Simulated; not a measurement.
# How the valence spectrum of HfNCl monolayer changes with photon energy

HfNCl monolayer; a = 3.565 Å in the plane. Calculated with the PBEsol functional (a plane-wave cutoff of 420 eV and 12 × 12 × 1 k-points). Each shell's density of states is weighted with its atomic cross section and broadened (Gaussian of 0.45 eV, Lorentzian of 0.1 eV). Atoms further below the surface count less.

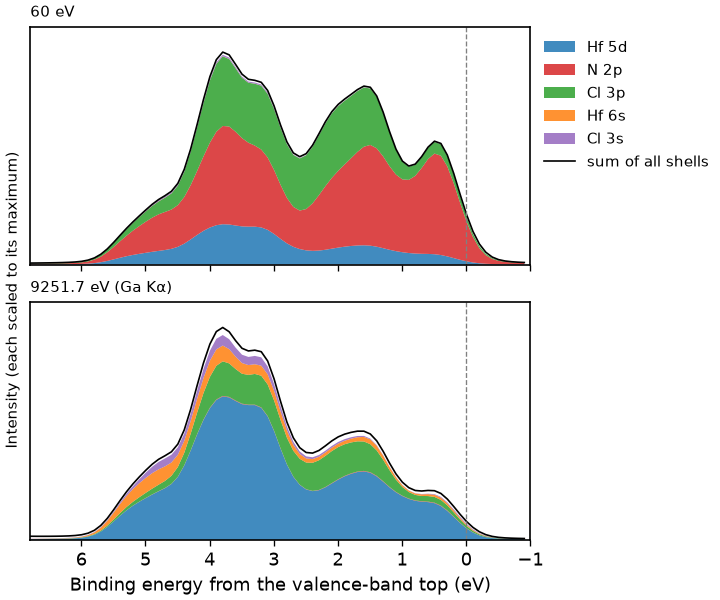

At 60 eV the plotted intensity is a mix of N 2p (53 %), Cl 3p (30 %) and Hf 5d (15 %). At 9251.7 eV the plotted intensity is mainly Hf 5d (66 %) with Cl 3p (18 %). The share of Hf 5d grows the most on going to the higher photon energy. Between 60 and 9251.7 eV the cross section per electron falls by a factor of 3.0 × 10⁷ for N 2p and of 42000 for Hf 5d. Other strong lines lie outside the plot: Hf 4f at 10.7 eV, N 2s at 12.6 eV and Cl 3s at 14.4 eV. Measured levels of such inner shells lie deeper. Spin–orbit coupling, left out here, splits the Hf 4f line.

Kohn–Sham levels stand in for ionisation energies here, which is an approximation. Spin–orbit coupling is left out; with Hf it would split and shift some states.

Measured cost: 19 s on 4 threads of Arm Neoverse N1, shared host (SCF, states at listed k-points, fields at the nuclei and DOS, PBEsol, HfNCl, 6 atoms, k-mesh 12×12×1, cutoff 420 eV).
